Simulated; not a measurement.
# NH3S (triplet): correlated methods under varied settings at distance N1–H4 along a hydrogen transfer = 1.206 Å

What do other methods and options give for NH3S (triplet) at this geometry, and how long do they take?

Computed with an electronic-structure code, Gaussian basis. Level: the settings change from run to run.

7 further runs of the same task are left out: 7 that didn't finish.

**1. The system**

The geometry derives from fragments relaxed apart (PBE0/def2-TZVP) and kept rigid, so it is no stationary point. A hydrogen atom is moved between rigid fragments.

5 atoms, charge 0, spin multiplicity 3.

Atoms are counted from 1 here; the program's logs count them from 0.

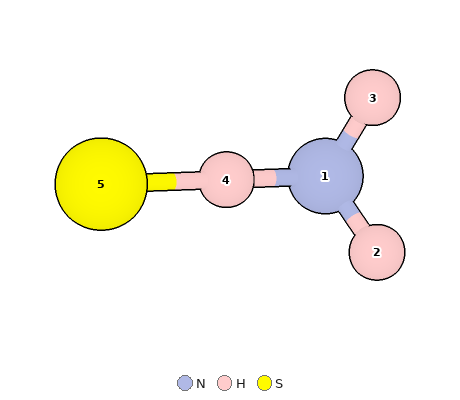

The geometry (nitrogen light blue, hydrogen pink, sulfur yellow); atoms are numbered from 1 in the order of the file.

As a file:

```xyz
5
H3NS
N    -1.79686   -0.01161   -0.01807
H    -2.09414    0.95622   -0.01807
H    -2.09414   -0.41391    0.86219
H    -0.59086   -0.01161   -0.01807
S     0.93514   -0.01161   -0.01807
```

**2. CISDT/STO-3G**

in.yaml

```yaml
crystal:
  periodic: [false, false, false]
  atoms:
    - {symbol: N, position_ang: [-1.796862, -0.011611, -0.018072]}
    - {symbol: H, position_ang: [-2.094142, 0.956222, -0.018071]}
    - {symbol: H, position_ang: [-2.094141, -0.413910, 0.862188]}
    - {symbol: H, position_ang: [-0.590862, -0.011611, -0.018072]}
    - {symbol: S, position_ang: [0.935138, -0.011610, -0.018072]}
basis:
  gaussian: {orbitals: STO-3G, point_charges: [{charge: 1.00, position_ang: [4.959, 0.044, -0.529]}]}
magnetization: {spin_polarized: false, initial_magnetization: 2}
correlation: {active_space: {ras: {orbitals: [6, 2, 3], electrons: 14, max_holes: 3, max_particles: 3}, fixed_orbitals: true}}
output: {forces: true}
```

On the command line:

```sh
$ dft run in.yaml --threads 1 --pin off --events-out ev --progress --plain --max-ram 2393MiB
```

Output:

```text
Functional definition: HF
  name "HF"
  cite "Fock, Z. Phys. 61, 126 (1930) doi:10.1007/BF01340294"
  parent pbe
  exchange = exact_x
  correlation = 0
196 factors; integrals over basis functions are off by at most 2.5e-5 eV
mean field evaluation 1: about -12204.3181 eV, gradient 7.7e0 eV
mean field evaluation 2: about -12204.3688 eV, gradient 7.8e0 eV
mean field evaluation 4: about -12204.8747 eV, gradient 9.7e-1 eV
mean field evaluation 8: about -12204.9904 eV, gradient 1.8e-1 eV
mean field evaluation 16: about -12204.9903 eV, gradient 2.0e-6 eV
mean field evaluation 32: about -12204.9830 eV, gradient 9.4e-1 eV
mean field evaluation 64: about -12204.9867 eV, gradient 1.3e-2 eV
mean field -12204.99029826 eV, -448.5251206216 hartree, gradient 2.0e-6 eV, S^2 2.000000; 10 other end points of the search recorded, 0 dependent functions left out
reference -12204.99029826 eV, -448.5251206216 hartree; 14, 12 occupied and 3, 5 virtual orbitals, 196 factors
state -12207.30464709 eV, -448.6101713723 hartree
the calculation of the forces begins
Total energy: -12207.30464709 eV, -448.6101713723 hartree
Atom 0 at    -1.796862    -0.011611    -0.018072 Å, force     1.314221    -2.325926    -3.626504 eV/Å
Atom 1 at    -2.094142     0.956222    -0.018071 Å, force    -0.540922     2.752811     0.552872 eV/Å
Atom 2 at    -2.094141    -0.413910     0.862188 Å, force    -0.536664    -0.643210     2.730443 eV/Å
Atom 3 at    -0.590862    -0.011611    -0.018072 Å, force    -2.340399     0.166718     0.253311 eV/Å
Atom 4 at     0.935138    -0.011610    -0.018072 Å, force     2.142550     0.054385     0.096730 eV/Å
Dipole moment:    -0.176511     0.185187     0.289297 e Å
```

It took 0.48 s on 1 thread of Arm Neoverse V2, shared host.

From the report: 19,211 determinants.

**3. CASSCF(2,4)/def2-SVP**

in.yaml

```yaml
crystal:
  periodic: [false, false, false]
  atoms:
    - {symbol: N, position_ang: [-1.796862, -0.011611, -0.018072]}
    - {symbol: H, position_ang: [-2.094142, 0.956222, -0.018071]}
    - {symbol: H, position_ang: [-2.094141, -0.413910, 0.862188]}
    - {symbol: H, position_ang: [-0.590862, -0.011611, -0.018072]}
    - {symbol: S, position_ang: [0.935138, -0.011610, -0.018072]}
basis:
  gaussian: {orbitals: def2-SVP}
magnetization: {spin_polarized: false, initial_magnetization: 2}
correlation: {active_space: {window: {electrons: 2, orbitals: 4}, states: [{multiplicity: 3, weights: [1, 1, 1, 0.5]}], root: 2}}
```

Same command.

Output:

```text
Functional definition: HF
  name "HF"
  cite "Fock, Z. Phys. 61, 126 (1930) doi:10.1007/BF01340294"
  parent pbe
  exchange = exact_x
  correlation = 0
828 factors; integrals over basis functions are off by at most 2.4e-7 eV
mean field evaluation 1: about -12336.6171 eV, gradient 2.7e1 eV
mean field evaluation 2: about -12336.6178 eV, gradient 2.7e1 eV
mean field evaluation 4: about -12338.5393 eV, gradient 3.1e0 eV
mean field evaluation 8: about -12338.7570 eV, gradient 2.3e-1 eV
mean field evaluation 16: about -12338.7667 eV, gradient 2.0e-1 eV
mean field evaluation 32: about -12336.0825 eV, gradient 5.2e0 eV
mean field evaluation 64: about -12338.7630 eV, gradient 6.4e-3 eV
mean field evaluation 96: about -12337.4573 eV, gradient 6.8e0 eV
mean field evaluation 128: about -12338.7629 eV, gradient 6.9e-2 eV
mean field evaluation 160: about -12338.7630 eV, gradient 2.5e-5 eV
mean field -12338.80728030 eV, -453.4428040069 hartree, gradient 1.5e-6 eV, S^2 2.000000; 13 other end points of the search recorded, 0 dependent functions left out
reference -12338.80728030 eV, -453.4428040069 hartree; 14, 12 occupied and 33, 35 virtual orbitals, 828 factors
state -12338.28152048 eV, -453.4234826902 hartree
state -12330.08771922 eV, -453.1223660477 hartree
state -12328.35510777 eV, -453.0586937512 hartree
state -12327.33467017 eV, -453.0211933612 hartree
Total energy: -12328.35510777 eV, -453.0586937512 hartree
```

Run time: 2.9 s. Hardware: 1 thread of Arm Neoverse V2, shared host.

From the report: 16 determinants; active occupations (of the averaged states) 0.86, 0.43, 0.43, 0.29.

**4. CCSD on UHF/cc-pVDZ**

Changes to in.yaml since step 3:

```diff
@@ -9,4 +9,5 @@
 basis:
-  gaussian: {orbitals: def2-SVP}
-magnetization: {spin_polarized: false, initial_magnetization: 2}
-correlation: {active_space: {window: {electrons: 2, orbitals: 4}, states: [{multiplicity: 3, weights: [1, 1, 1, 0.5]}], root: 2}}
+  gaussian: {orbitals: cc-pVDZ, point_charges: [{charge: -1.00, position_ang: [4.898, -0.692, -0.496]}]}
+magnetization: {spin_polarized: true, initial_magnetization: 2}
+correlation: {method: ccsd, electrons: all, diis_vectors: 2}
+output: {forces: true}
```

The command is unchanged.

Output:

```text
Functional definition: HF
  name "HF"
  cite "Fock, Z. Phys. 61, 126 (1930) doi:10.1007/BF01340294"
  parent pbe
  exchange = exact_x
  correlation = 0
458 factors; integrals over basis functions are off by at most 1.4e-3 eV
mean field evaluation 1: about -12341.4228 eV, gradient 2.1e1 eV
mean field evaluation 2: about -12341.4243 eV, gradient 2.1e1 eV
mean field evaluation 4: about -12343.6880 eV, gradient 2.2e0 eV
mean field evaluation 8: about -12343.9215 eV, gradient 5.1e-1 eV
mean field evaluation 16: about -12343.9731 eV, gradient 2.0e-2 eV
mean field evaluation 32: about -12344.0189 eV, gradient 5.7e-4 eV
mean field evaluation 64: about -12343.9723 eV, gradient 9.5e-2 eV
mean field evaluation 96: about -12343.8915 eV, gradient 3.6e0 eV
mean field evaluation 128: about -12343.7941 eV, gradient 2.5e0 eV
mean field evaluation 160: about -12343.6381 eV, gradient 1.0e0 eV
mean field evaluation 192: about -12341.4727 eV, gradient 1.8e0 eV
mean field evaluation 224: about -12344.0180 eV, gradient 1.5e-2 eV
mean field evaluation 256: about -12342.1731 eV, gradient 2.2e0 eV
mean field -12344.01888936 eV, -453.6343271074 hartree, gradient 3.7e-8 eV, S^2 2.038910; 11 other end points of the search recorded, 0 dependent functions left out
determinant -12344.01888936 eV, -453.6343271074 hartree, with singles and doubles -12352.96089038 eV, -453.9629395838 hartree
determinant -12343.97132569 eV, -453.6325791749 hartree, with singles and doubles -12352.90845026 eV, -453.9610124449 hartree
determinant -12343.26608936 eV, -453.6066622176 hartree, with singles and doubles -12352.19592022 eV, -453.9348274489 hartree
determinant -12344.01888936 eV, -453.6343271074 hartree, with singles and doubles -12352.96108975 eV, -453.9629469104 hartree
determinant -12343.97132569 eV, -453.6325791749 hartree, with singles and doubles -12352.90964251 eV, -453.9610562594 hartree
reference -12344.01888936 eV, -453.6343271074 hartree; 14, 12 occupied and 33, 35 virtual orbitals, 458 factors
second order -8.01262446 eV of doubles, -0.00000000 eV of singles
cycle   1  -8.94219928 eV  change    1.1e-6 eV  update   4.5e-6
cycle   2  -8.94220008 eV  change   -8.0e-7 eV  update   2.7e-6
cycle   3  -8.94220082 eV  change   -7.4e-7 eV  update   2.3e-6
cycle   4  -8.94220106 eV  change   -2.4e-7 eV  update   6.2e-7
cycle   5  -8.94220099 eV  change    6.9e-8 eV  update   5.2e-7
cycle   6  -8.94220104 eV  change   -4.9e-8 eV  update   4.6e-7
cycle   7  -8.94220107 eV  change   -2.7e-8 eV  update   4.4e-7
cycle   1  -8.94220135 eV  update   4.1e-7
cycle   2  -8.94220136 eV  change   -1.5e-8 eV  update   4.0e-7
cycle   3  -8.94220139 eV  change   -3.4e-8 eV  update   4.0e-7
cycle   4  -8.94220133 eV  change    6.5e-8 eV  update   3.8e-7
cycle   5  -8.94220133 eV  change    1.6e-9 eV  update   3.6e-7
cycle   6  -8.94220131 eV  change    2.0e-8 eV  update   3.4e-7
cycle   7  -8.94220134 eV  change   -2.9e-8 eV  update   3.3e-7
cycle   8  -8.94220135 eV  change   -1.2e-8 eV  update   3.1e-7
cycle   9  -8.94220137 eV  change   -2.1e-8 eV  update   2.9e-7
cycle  10  -8.94220141 eV  change   -3.6e-8 eV  update   2.7e-7
cycle  11  -8.94220144 eV  change   -3.5e-8 eV  update   2.2e-7
cycle  12  -8.94220144 eV  change   -1.2e-9 eV  update   1.9e-7
cycle  13  -8.94220145 eV  change   -1.3e-8 eV  update   1.8e-7
cycle  14  -8.94220144 eV  change    1.1e-8 eV  update   1.5e-7
cycle  15  -8.94220145 eV  change   -5.3e-9 eV  update   1.3e-7
cycle  16  -8.94220144 eV  change    5.6e-9 eV  update   1.2e-7
cycle  17  -8.94220144 eV  change  -6.6e-10 eV  update   1.1e-7
cycle  18  -8.94220144 eV  change    4.8e-9 eV  update   1.1e-7
cycle  19  -8.94220144 eV  change   -2.8e-9 eV  update   1.0e-7
cycle  20  -8.94220144 eV  change    1.3e-9 eV  update   9.9e-8
cycle  21  -8.94220144 eV  change   -1.6e-9 eV  update   9.7e-8
cycle  22  -8.94220144 eV  change   1.9e-11 eV  update   9.6e-8
cycle  23  -8.94220145 eV  change   -4.3e-9 eV  update   9.1e-8
cycle  24  -8.94220145 eV  change   4.1e-10 eV  update   9.0e-8
cycle  25  -8.94220145 eV  change  -1.8e-10 eV  update   8.9e-8
cycle  26  -8.94220144 eV  change    4.3e-9 eV  update   8.7e-8
cycle  27  -8.94220144 eV  change  -1.8e-10 eV  update   8.4e-8
cycle  28  -8.94220144 eV  change    5.4e-9 eV  update   8.0e-8
cycle  29  -8.94220144 eV  change    1.4e-9 eV  update   7.6e-8
cycle  30  -8.94220143 eV  change    3.7e-9 eV  update   7.2e-8
cycle  31  -8.94220143 eV  change   -1.2e-9 eV  update   6.6e-8
cycle  32  -8.94220143 eV  change    6.6e-9 eV  update   5.7e-8
cycle  33  -8.94220143 eV  change  -4.0e-10 eV  update   4.9e-8
cycle  34  -8.94220142 eV  change    2.2e-9 eV  update   4.4e-8
cycle  35  -8.94220143 eV  change  -4.7e-10 eV  update   4.1e-8
cycle  36  -8.94220142 eV  change    3.4e-9 eV  update   3.5e-8
cycle  37  -8.94220142 eV  change  -2.0e-10 eV  update   3.3e-8
cycle  38  -8.94220142 eV  change   8.0e-10 eV  update   3.2e-8
cycle  39  -8.94220142 eV  change  -3.4e-10 eV  update   3.1e-8
cycle  40  -8.94220142 eV  change    1.3e-9 eV  update   2.9e-8
cycle  41  -8.94220142 eV  change  -2.5e-10 eV  update   2.9e-8
cycle  42  -8.94220142 eV  change   1.8e-10 eV  update   2.8e-8
cycle  43  -8.94220142 eV  change  -4.9e-10 eV  update   2.8e-8
cycle  44  -8.94220142 eV  change   5.5e-10 eV  update   2.8e-8
cycle  45  -8.94220142 eV  change  -5.4e-10 eV  update   2.7e-8
cycle  46  -8.94220142 eV  change   1.2e-10 eV  update   2.7e-8
cycle  47  -8.94220142 eV  change  -5.3e-10 eV  update   2.7e-8
cycle  48  -8.94220142 eV  change   4.9e-10 eV  update   2.6e-8
cycle  49  -8.94220142 eV  change   -1.4e-9 eV  update   2.5e-8
cycle  50  -8.94220142 eV  change  -2.6e-11 eV  update   2.4e-8
the calculation of the forces begins
Total energy: -12352.96109078 eV, -453.9629469484 hartree
Atom 0 at    -1.796862    -0.011611    -0.018072 Å, force     1.141698    -0.737051    -1.173606 eV/Å
Atom 1 at    -2.094142     0.956222    -0.018071 Å, force     0.142051     0.680027     0.226604 eV/Å
Atom 2 at    -2.094141    -0.413910     0.862188 Å, force     0.153184    -0.076420     0.713730 eV/Å
Atom 3 at    -0.590862    -0.011611    -0.018072 Å, force    -3.799319     0.098234     0.162688 eV/Å
Atom 4 at     0.935138    -0.011610    -0.018072 Å, force     2.429727     0.013395     0.056067 eV/Å
Dipole moment:     0.112903     0.148172     0.243914 e Å
```

Run time: 47 s. Hardware: 1 thread of Arm Neoverse V2, shared host; peak memory 0.26 GiB.

From the report: ⟨S²⟩ of the determinant 2.039 (pure triplet: 2.00); correlation -8.9422 eV; T1 0.011; largest double amplitude 0.04.

**5. All runs side by side**

```csv
level,correlated,functions,energy (eV),time
CISDT/STO-3G (beside a point charge),valence,17,-12207.3046,0.48 s
"CASSCF(2,4)/def2-SVP (excited root 2 of an average)",,47,-12328.3551,2.9 s
CCSD on UHF/cc-pVDZ (beside a point charge),all,47,-12352.9611,47 s
```

**6. Summary of results**

| quantity | value |
| --- | --- |
| runs | 3 |
| quickest | CISDT/STO-3G (beside a point charge), 0.48 s |
| slowest | CCSD on UHF/cc-pVDZ (beside a point charge), 47 s |

**Reading.** Total energies in different bases, with other cores or another treatment of relativity can't be set against each other. CCSD on UHF/cc-pVDZ (beside a point charge) took 98 times as long as CISDT/STO-3G (beside a point charge); the jobs differ in more than the method.
